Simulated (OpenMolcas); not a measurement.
# Au⁶⁺ among point charges: CASSCF and CASPT2 levels and susceptibility

Aim: the splitting of the states of Au⁶⁺ in the field of 3 point charges, its lowest levels with spin-orbit coupling and its magnetic susceptibility.

The numbers are computed with OpenMolcas 26.06 (state-averaged CASSCF and CASPT2, spin-orbit coupling by RASSI with atomic mean-field integrals), except any that are marked as measured or tabulated.

## Step 1: Starting point

```
Species                           : Au⁶⁺ (gold, Z = 79, 73 electrons)
Basis                             : ANO-RCC-VTZP [8s7p5d3f1g], 84 functions
Scalar Hamiltonian                : DKH2, point nucleus
Inactive shells                   : 1s 2s 2p 3s 3p 3d 4s 4p 4d 4f 5s 5p
Active space                      : 5 electrons in 5 orbitals (5d)
Some configurations of this space : 5d5
Orbitals                          : optimised for each spin and parity, averaged over all roots
```

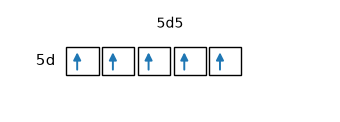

The shells outside the core, filled by Hund's rule for the drawing.

The ion sits among 3 point charges of -2 e arranged as a planar triangle (D3h), 2.2 Å from the ion.

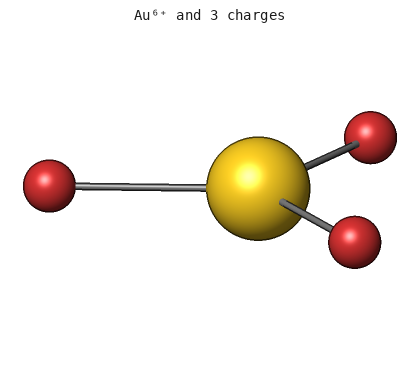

The ion and the point charges (red).

Each step is its own input file, run in one work folder so that later steps find the files of earlier ones. Labels, J, g values, rates, χT and fits are worked out afterwards by a script from the matrices that RASSI stores.

## Step 2: GATEWAY and SEWARD: basis and integrals

Input file a.inp:

```
&GATEWAY
Coord
1

Au 0.0 0.0 0.0
Basis=ANO-RCC-VTZP
Group=NoSym
NoMove
AngMom=0.0 0.0 0.0
AMFI
XField
3 Angstrom 0
2.200000 0.000000 0.000000 -2.000000
-1.100000 1.905256 0.000000 -2.000000
-1.100000 -1.905256 0.000000 -2.000000
&SEWARD
```

Launch:

```console
$ OMP_NUM_THREADS=1 MOLCAS_MEM=1689 MOLCAS_PROJECT=a pymolcas a.inp > a.log
```

The program printed:

```text
Basis set label: AU.ANO-RCC...8S7P5D3F1G.

      Electronic valence basis set:
      ------------------
      Associated Effective Charge  79.000000 au
      Associated Actual Charge     79.000000 au
      Nuclear Model: Point charge

      Shell  nPrim  nBasis  Cartesian Spherical Contaminant
         s      24       8        X
         p      21       7        X
         d      15       5                 X
         f      11       3                 X
         g       4       1                 X
                  Relativistic Douglas-Kroll-Hess integrals:
                    - DKH order of Hamiltonian: 2
                    - DKH order of Properties : 0
                  Atomic mean-field integrals
```

## Step 3: CASSCF: sextets, 1 root

Input file a.inp:

```
&RASSCF
FileOrb=start.orb
Symmetry=1
Spin=6
nActEl=5 0 0
Inactive=34
Ras2=5
CIRoot=1 1 1
SDav=1
CIMx=300
Iter=120 100
PrWF=0.3
OrbListing=Nothing
MaxOrb=0
>>> COPY $Project.JobIph JOB001
```

start.orb holds the contracted functions of the basis, ordered by shell, or the orbitals of the step before.

The program printed:

```text
Wave function specifications:
      -----------------------------

      Number of closed shell electrons          68
      Number of electrons in active shells       5
      Max number of holes in RAS1 space          0
      Max nr of electrons in RAS3 space          0
      Number of inactive orbitals               34
      Number of active orbitals                  5
      Number of secondary orbitals              45
      Spin quantum number                      2.5
      State symmetry                             1
Orbital specifications:
      -----------------------

      Symmetry species                           1
                                                 a
      Frozen orbitals                            0
      Inactive orbitals                         34
      Active orbitals                            5
      RAS1 orbitals                              0
      RAS2 orbitals                              5
      RAS3 orbitals                              0
      Secondary orbitals                        45
      Deleted orbitals                           0
      Number of basis functions                 84
      Number of CSFs                             1
      Number of root(s) required                 1
      Iter CI   SX   CI       RASSCF       Energy    max ROT     max BLB   max BLB  Level Ln srch  Step   QN
          iter iter root      energy       change     param      element    value   shift minimum  type update
 Nr of preliminary CI iterations:   1
      Total energies have been shifted. Add               -18000.00 au
        1   1    9    1  -992.59778310    0.00E+00   2.29E-01*  39  56 1  6.66E-01*  0.00   0.00    SX    NO
        2   1    9    1  -993.55240826   -9.55E-01*  3.80E-02   30  75 1  1.88E-01*  0.00   0.00    SX    NO
        3   1    8    1  -993.60711344   -5.47E-02* -9.42E-03   27  72 1 -7.02E-02*  0.00   0.00    SX    NO
        4   1    8    1  -993.61154752   -4.43E-03*  5.09E-03   30  75 1  3.38E-02*  0.00   0.00    SX    NO
        5   1    8    1  -993.61266063   -1.11E-03*  1.82E-03   27  72 1 -1.76E-02*  0.00   0.66    QN   YES
        6   1    5    1  -993.61307438   -4.14E-04* -5.29E-05   27  72 1 -2.80E-04*  0.00   1.01    QN   YES
        7   1    5    1  -993.61307448   -9.87E-08*  1.07E-05   34  48 1  1.88E-05   0.00   1.02    QN   YES
        8   1    4    1  -993.61307448   -4.95E-10   2.30E-06   34  48 1  3.32E-06   0.00   1.21    QN   YES
      Convergence after  8 iterations
        9   1    4    1  -993.61307448   -3.64E-11   2.30E-06   31  42 1  1.33E-07   0.00   1.21    QN   YES
      Natural orbitals and occupation numbers for root  1
      sym 1:   1.000000   1.000000   1.000000   1.000000   1.000000
::    RASSCF root number  1 Total energy: -18993.61307448
```

## Step 4: Reference wave functions, quartets, 24 roots

Input file a.inp:

```
&RASSCF
FileOrb=start.orb
Symmetry=1
Spin=4
nActEl=5 0 0
Inactive=34
Ras2=5
CIRoot=24 24 1
SDav=24
CIMx=300
Iter=120 100
PrWF=0.3
OrbListing=Nothing
MaxOrb=0
>>> COPY $Project.JobIph JOB002
```

The program printed (excerpt; [...] marks lines left out):

```text
[...]
      Number of active orbitals                  5
[...]
      Spin quantum number                      1.5
[...]
      Active orbitals                            5
[...]
      Number of CSFs                            24
      Number of root(s) required                24
[...]
      Convergence after  7 iterations
[...]
      Natural orbitals and occupation numbers for root  1
      sym 1:   0.719088   1.000000   1.280912   1.280912   0.719088
      Natural orbitals and occupation numbers for root  2
      sym 1:   0.719072   1.000000   1.280928   1.280928   0.719072
      Natural orbitals and occupation numbers for root  3
      sym 1:   1.430889   1.000000   1.000000   1.000000   0.569111
::    RASSCF root number  1 Total energy: -18993.47796389
::    RASSCF root number  2 Total energy: -18993.47792626
::    RASSCF root number  3 Total energy: -18993.47478653
[...]
::    RASSCF root number 21 Total energy: -18993.36169824
::    RASSCF root number 22 Total energy: -18993.36166703
::    RASSCF root number 23 Total energy: -18993.35405349
::    RASSCF root number 24 Total energy: -18993.35405348
```

## Step 5: CASSCF: doublets, 75 roots

Input file a.inp:

```
&RASSCF
FileOrb=start.orb
Symmetry=1
Spin=2
nActEl=5 0 0
Inactive=34
Ras2=5
CIRoot=75 75 1
SDav=75
CIMx=300
Iter=120 100
PrWF=0.3
OrbListing=Nothing
MaxOrb=0
>>> COPY $Project.JobIph JOB003
```

Launch:

```console
$ OMP_NUM_THREADS=1 MOLCAS_MEM=1689 MOLCAS_PROJECT=a pymolcas a.inp > a.log
```

The program printed (excerpt; [...] marks lines left out):

```text
[...]
      Number of active orbitals                  5
[...]
      Spin quantum number                      0.5
[...]
      Active orbitals                            5
[...]
      Number of CSFs                            75
      Number of root(s) required                75
[...]
      Convergence after  7 iterations
[...]
      Natural orbitals and occupation numbers for root  1
      sym 1:   0.992354   1.316983   0.788334   1.318221   0.584108
      Natural orbitals and occupation numbers for root  2
      sym 1:   0.584108   1.318222   0.788333   1.316983   0.992354
      Natural orbitals and occupation numbers for root  3
      sym 1:   0.800731   1.247604   0.903329   1.247605   0.800731
::    RASSCF root number  1 Total energy: -18993.40930579
::    RASSCF root number  2 Total energy: -18993.40930579
::    RASSCF root number  3 Total energy: -18993.40928129
[...]
::    RASSCF root number 27 Total energy: -18993.37402692
::    RASSCF root number 28 Total energy: -18993.37287463
::    RASSCF root number 29 Total energy: -18993.37287433
::    RASSCF root number 30 Total energy: -18993.36804203
```

## Step 6: State interaction with spin-orbit coupling

Input file a.inp:

```
&RASSI
NrOfJobIphs=3 1 24 75
1
1 2 3 4 5 6 7 8 9 10 11 12 13 14 15 16 17 18 19 20 21 22 23 24
1 2 3 4 5 6 7 8 9 10 11 12 13 14 15 16 17 18 19 20 21 22 23 24 25 26 27
28 29 30 31 32 33 34 35 36 37 38 39 40 41 42 43 44 45 46 47 48 49 50 51
52 53 54 55 56 57 58 59 60 61 62 63 64 65 66 67 68 69 70 71 72 73 74 75
IphNames
JOB001
JOB002
JOB003
EJob
SpinOrbit
DIPRint=1.0
SOCoupling=1000.0
Subsets=2
Property=9
'ANGMOM' 1 'ANGMOM' 2 'ANGMOM' 3 'MLTPL  1' 1 'MLTPL  1' 2 'MLTPL  1' 3
'AMFI' 1 'AMFI' 2 'AMFI' 3
SOProperty=3
'ANGMOM' 1 'ANGMOM' 2 'ANGMOM' 3
```

The program printed:

```text
SPIN-FREE ENERGIES:
  (Shifted by EMIN (a.u.) =     -18993.6130744812)

 SF State       Relative EMIN(au)   Rel lowest level(eV)    D:o, cm**(-1)      L_eff

     1             0.0000000000        0.0000000000              0.0000         0.0
     2             0.1351105873        3.6765463761          29653.3463         3.9
     3             0.1351482241        3.6775705270          29661.6067         3.9
     4             0.1382879547        3.7630069492          30350.6979         3.9
     5             0.1382879552        3.7630069628          30350.6980         3.9
     6             0.1434593991        3.9037291188          31485.6987         3.7
     7             0.1434593991        3.9037291188          31485.6987         3.7
     8             0.1442082792        3.9241071846          31650.0589         4.0
     9             0.1442082792        3.9241071846          31650.0589         4.0
    10             0.1466349483        3.9901402162          32182.6512         4.0
    11             0.1514969835        4.1224429320          33249.7446         2.1
    12             0.1514969835        4.1224429320          33249.7446         2.1
    13             0.1695496493        4.6136809958          37211.8468         1.0
    14             0.1719434193        4.6788187950          37737.2186         2.3
    15             0.1719434193        4.6788187950          37737.2186         2.3
    16             0.1751380881        4.7657501607          38438.3673         2.0
    17             0.1908675572        5.1937708200          41890.5867         1.7
    18             0.1908675578        5.1937708378          41890.5869         1.7
    26             0.2037686941        5.5448286403          44722.0590         5.9
    27             0.2037686946        5.5448286534          44722.0591         5.9
    28             0.2037931936        5.5454953061          44727.4360         5.9
    29             0.2037962601        5.5455787480          44728.1091         5.9
    30             0.2040208620        5.5516904772          44777.4035         5.9
    31             0.2040763213        5.5531996013          44789.5754         5.9
    32             0.2040763213        5.5531996013          44789.5754         5.9
    33             0.2050308031        5.5791723744          44999.0599         5.9
    34             0.2050308031        5.5791723744          44999.0599         5.9
    35             0.2077174579        5.6522799779          45588.7125         6.0
    36             0.2077174579        5.6522799779          45588.7125         6.0
    37             0.2079797145        5.6594163431          45646.2712         6.0
    38             0.2079797193        5.6594164739          45646.2722         6.0
    39             0.2270648613        6.1787496434          49834.9767         2.5
    40             0.2270648623        6.1787496703          49834.9769         2.5
    41             0.2276097757        6.1935775191          49954.5716         3.4
    42             0.2276159580        6.1937457497          49955.9285         3.4
    43             0.2294252105        6.2429780185          50353.0135         3.3
    44             0.2294252105        6.2429780185          50353.0135         3.3
    45             0.2331236811        6.3436185285          51164.7340         3.4
    46             0.2349387816        6.3930099298          51563.1025         4.4
    47             0.2349387823        6.3930099485          51563.1026         4.4
Eigenvalues of complex Hamiltonian:
   -----------------------------------
  (Shifted by EMIN (a.u.) =     -18993.6130744812)

 SO State       Relative EMIN(au)   Rel lowest level(eV)    D:o, cm**(-1)     J-value

     1            -0.0349386728        0.0000000000              0.0000         2.5
     2            -0.0349386728        0.0000000000              0.0000         2.5
     3            -0.0336291170        0.0356348308            287.4143         2.1
     4            -0.0336291170        0.0356348308            287.4143         2.1
     5            -0.0313592032        0.0974023306            785.6028         1.2
     6            -0.0313592032        0.0974023306            785.6028         1.2
     7             0.0541209875        2.4234368164          19546.3361         2.5
     8             0.0541209875        2.4234368164          19546.3361         2.5
     9             0.0616280627        2.6277147385          21193.9487         2.2
    10             0.0616280627        2.6277147385          21193.9487         2.2
    11             0.0804180566        3.1390165196          25317.8757         1.4
    12             0.0804180566        3.1390165196          25317.8757         1.4
    13             0.0854507569        3.2759632711          26422.4257         2.8
    14             0.0854507569        3.2759632711          26422.4257         2.8
    15             0.0942888153        3.5164590931          28362.1553         3.5
    16             0.0942888153        3.5164590931          28362.1553         3.5
    17             0.0964511048        3.5752979880          28836.7230         3.4
    18             0.0964511048        3.5752979880          28836.7230         3.4
    19             0.1026417053        3.7437528094          30195.4028         3.9
    20             0.1026417053        3.7437528094          30195.4028         3.9
    21             0.1044165399        3.7920485182          30584.9339         2.8
    22             0.1044165399        3.7920485182          30584.9339         2.8
    23             0.1083418434        3.8988614681          31446.4385         3.3
    24             0.1083418434        3.8988614681          31446.4385         3.3
    25             0.1089830542        3.9163097026          31587.1680         3.9
    26             0.1089830542        3.9163097026          31587.1680         3.9
    27             0.1092708936        3.9241422122          31650.3414         3.8
    28             0.1092708936        3.9241422122          31650.3414         3.8
    29             0.1119780508        3.9978077135          32244.4938         4.6
    30             0.1119780508        3.9978077135          32244.4938         4.6
    31             0.1128828417        4.0224283279          32443.0724         3.1
    32             0.1128828417        4.0224283279          32443.0724         3.1
    33             0.1143923135        4.0635031481          32774.3632         1.5
    34             0.1143923135        4.0635031481          32774.3632         1.5
    35             0.1153530382        4.0896457972          32985.2179         4.3
    36             0.1153530382        4.0896457972          32985.2179         4.3
    37             0.1156298449        4.0971780935          33045.9699         1.9
    38             0.1156298449        4.0971780935          33045.9699         1.9
    39             0.1206553291        4.2339284847          34148.9362         3.6
    40             0.1206553291        4.2339284847          34148.9362         3.6
    41             0.1224245389        4.2820711343          34537.2329         4.4
Weights of the five most important spin-orbit-free states for each spin-orbit state.

 SO State  Total energy (au)           Spin-free states, spin, and weights
 -------------------------------------------------------------------------------------------------------
    1        -0.034939       1 2.5  0.7698   13 1.5  0.1021   11 1.5  0.0349   12 1.5  0.0349   48 0.5  0.0117
    2        -0.034939       1 2.5  0.7698   13 1.5  0.1021   11 1.5  0.0349   12 1.5  0.0349   48 0.5  0.0117
    3        -0.033629       1 2.5  0.7898   13 1.5  0.0688   12 1.5  0.0258   11 1.5  0.0258   17 1.5  0.0185
    4        -0.033629       1 2.5  0.7898   13 1.5  0.0688   12 1.5  0.0258   11 1.5  0.0258   17 1.5  0.0185
    5        -0.031359       1 2.5  0.8212   17 1.5  0.0433   18 1.5  0.0433   12 1.5  0.0263   11 1.5  0.0263
    6        -0.031359       1 2.5  0.8212   17 1.5  0.0433   18 1.5  0.0433   12 1.5  0.0263   11 1.5  0.0263
    7         0.054121       1 2.5  0.1066   11 1.5  0.0791   12 1.5  0.0791    4 1.5  0.0775    5 1.5  0.0775
    8         0.054121       1 2.5  0.1066   11 1.5  0.0791   12 1.5  0.0791    4 1.5  0.0775    5 1.5  0.0775
    9         0.061628       2 1.5  0.1335    3 1.5  0.1333    1 2.5  0.0816   39 0.5  0.0781   40 0.5  0.0781
   10         0.061628       2 1.5  0.1335    3 1.5  0.1333    1 2.5  0.0816   39 0.5  0.0781   40 0.5  0.0781
   11         0.080418       8 1.5  0.1685    9 1.5  0.1685    1 2.5  0.0575   42 0.5  0.0554   41 0.5  0.0552
   12         0.080418       8 1.5  0.1685    9 1.5  0.1685    1 2.5  0.0575   42 0.5  0.0554   41 0.5  0.0552
```

Time for these steps: 69 s (1 thread, shared host).

Spin-free states, with their symmetry labels:

```csv
state,degeneracy,E (cm-1),free-ion L (%)
6A1,1,0,S (100)
4A1,1,29653,G (91)
4A2,1,29662,G (91)
4E,2,30351,G (89)
4E,2,31486,G (82)
4E,2,31650,G (100)
4A1,1,32183,G (99)
4E,2,33250,D (43)
4A2,1,37212,P (100)
4E,2,37737,D (84)
4A1,1,38438,D (99)
4E,2,41891,P (51)
2E,2,44722,I (92)
2A2,1,44727,I (90)
2A1,1,44728,I (90)
2A1,1,44777,I (95)
2E,2,44790,I (95)
2E,2,44999,I (91)
2E,2,45589,I (98)
doublet,2,45646,I (100)
2E,2,49835,D (65)
2A1,1,49955,F (80)
2A2,1,49956,F (81)
2E,2,50353,F (39)
```

With spin-orbit coupling:

```json
{"E (cm-1)": "0.0", "Degeneracy": "2", "Label": "E1/2", "2S+1": "6", "g": "1.89 5.67 5.67"}
{"E (cm-1)": "287.4", "Degeneracy": "2", "Label": "E3/2", "2S+1": "6", "g": "0.00 0.00 5.70"}
{"E (cm-1)": "785.6", "Degeneracy": "2", "Label": "E1/2", "2S+1": "6", "g": "0.00 0.00 9.59"}
{"E (cm-1)": "19546", "Degeneracy": "2", "Label": "E1/2", "2S+1": "4", "g": "0.89 3.40 3.40"}
{"E (cm-1)": "21194", "Degeneracy": "2", "Label": "E3/2", "2S+1": "4", "g": "0.00 0.00 2.47"}
{"E (cm-1)": "25318", "Degeneracy": "2", "Label": "E1/2", "2S+1": "4", "g": "0.00 0.00 4.47"}
{"E (cm-1)": "26422", "Degeneracy": "2", "Label": "E1/2", "2S+1": "4", "g": "1.48 3.79 3.79"}
{"E (cm-1)": "28362", "Degeneracy": "2", "Label": "E3/2", "2S+1": "4", "g": "0.00 0.00 2.72"}
{"E (cm-1)": "28837", "Degeneracy": "2", "Label": "E1/2", "2S+1": "4", "g": "0.02 0.02 4.59"}
{"E (cm-1)": "30195", "Degeneracy": "2", "Label": "E1/2", "2S+1": "4", "g": "0.02 0.02 7.64"}
{"E (cm-1)": "30585", "Degeneracy": "2", "Label": "E1/2", "2S+1": "4", "g": "0.97 0.97 1.84"}
{"E (cm-1)": "31446", "Degeneracy": "2", "Label": "E3/2", "2S+1": "4", "g": "0.00 0.00 10.65"}
{"E (cm-1)": "31587", "Degeneracy": "2", "Label": "E3/2", "2S+1": "4", "g": "0.00 0.00 3.39"}
{"E (cm-1)": "31650", "Degeneracy": "2", "Label": "E1/2", "2S+1": "4", "g": "0.00 0.00 5.81"}
{"E (cm-1)": "32244", "Degeneracy": "2", "Label": "E1/2", "2S+1": "4", "g": "0.75 2.91 2.91"}
{"E (cm-1)": "32443", "Degeneracy": "2", "Label": "E3/2", "2S+1": "4", "g": "0.00 0.00 4.08"}
{"E (cm-1)": "32774", "Degeneracy": "2", "Label": "E1/2", "2S+1": "4", "g": "0.00 0.00 7.13"}
{"E (cm-1)": "32985", "Degeneracy": "2", "Label": "E1/2", "2S+1": "4", "g": "1.52 2.06 2.06"}
{"E (cm-1)": "33046", "Degeneracy": "2", "Label": "E1/2", "2S+1": "4", "g": "0.00 0.00 13.33"}
{"E (cm-1)": "34149", "Degeneracy": "2", "Label": "E1/2", "2S+1": "4", "g": "0.89 4.04 4.04"}
{"E (cm-1)": "34537", "Degeneracy": "2", "Label": "E3/2", "2S+1": "4", "g": "0.00 0.00 5.21"}
{"E (cm-1)": "35315", "Degeneracy": "2", "Label": "E1/2", "2S+1": "4", "g": "0.00 0.00 7.48"}
{"E (cm-1)": "35512", "Degeneracy": "2", "Label": "E1/2", "2S+1": "4", "g": "0.00 0.00 9.36"}
{"E (cm-1)": "36090", "Degeneracy": "2", "Label": "E3/2", "2S+1": "4", "g": "0.00 0.00 2.76"}
```

The table of states holds 24 of 65 computed; the rest, higher up, is left out. Labels of spin-orbit levels are those of the rotation subgroup (D3 for D3h). Principal g values are given for doublets only; a zero marks a field direction without first-order Zeeman splitting.

Powder χT (cm³ K/mol): 2.14 at 2 K, 2.17 at 5 K, 2.21 at 10 K, 2.30 at 20 K, 2.56 at 50 K, 2.95 at 100 K, 3.23 at 150 K, 3.41 at 200 K, 3.53 at 250 K, 3.62 at 300 K.

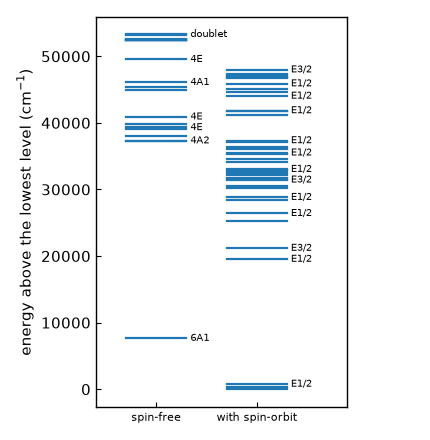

The states in the field without (left) and with (right) spin-orbit coupling.

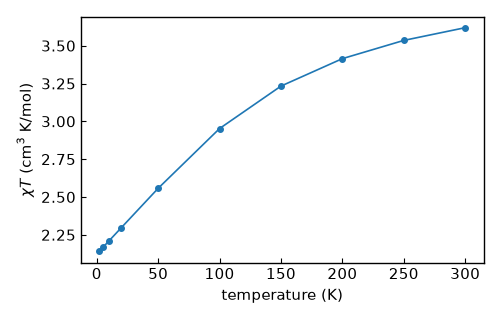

χT against temperature.

Orbitals of the lowest block (energies include the constant potential of the surroundings):

```csv
shell,space,energy (hartree),mean occupation,⟨r²⟩ (bohr²)
1s,inactive,-2977.8130,2.000,0.000362
2s,inactive,-532.9361,2.000,0.00591
2p,inactive,-463.4498,6.000,0.00497
3s,inactive,-129.7208,2.000,0.0385
3p,inactive,-109.0908,6.000,0.0394
3d,inactive,-85.8771,10.000,0.0329
4s,inactive,-30.9331,2.000,0.187
4p,inactive,-24.0089,6.000,0.212
4d,inactive,-15.2887,10.000,0.242
4f,inactive,-5.6282,14.000,0.293
5s,inactive,-6.4167,2.000,0.959
5p,inactive,-4.3917,6.000,1.21
5d,RAS2,,5.000,1.92
```

[end of part 1 of 2]

Of two timed runs behind this, the shorter took 69 s of wall time and the longer 2.1 min, on one thread (processor not recorded).
